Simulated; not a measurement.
# Magnetic order in a calculation of LiVO₂

LiVO₂ (space group R3̄m, No. 166). Collinear spins, PBEsol+U. Red arrows stand for moments up, blue ones for moments down; the arrows' direction in space is only a way to draw them. Other atoms are drawn small. Thin lines mark a cell that repeats in the calculation.

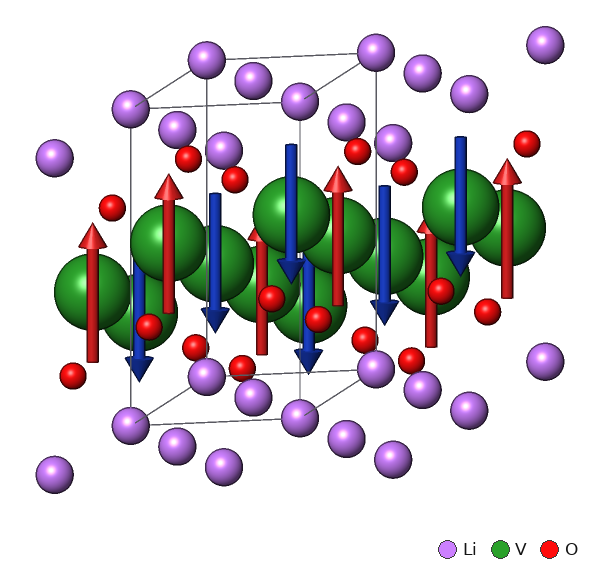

The V atoms carry 1.43 μB each, as the program attributes them to the atoms. Counted once each, as many moments point up as down, so the order is antiferromagnetic; the picture shows some atoms more than once. Seen from any one V atom, of the 6 V at 2.84 Å, 2 are parallel and 4 antiparallel; of the 6 V at 4.91 Å, 2 are parallel and 4 antiparallel; of the 6 V at 5.19 Å, 2 are parallel and 4 antiparallel. One run doesn't tell whether another order has a lower energy.

Measured cost: 40 s on 4 threads of Arm Neoverse V1, shared host (SCF, PBEsol+U, spin-polarised, LiVO2, 8 atoms, k-mesh 12×6×12, cutoff 420 eV).
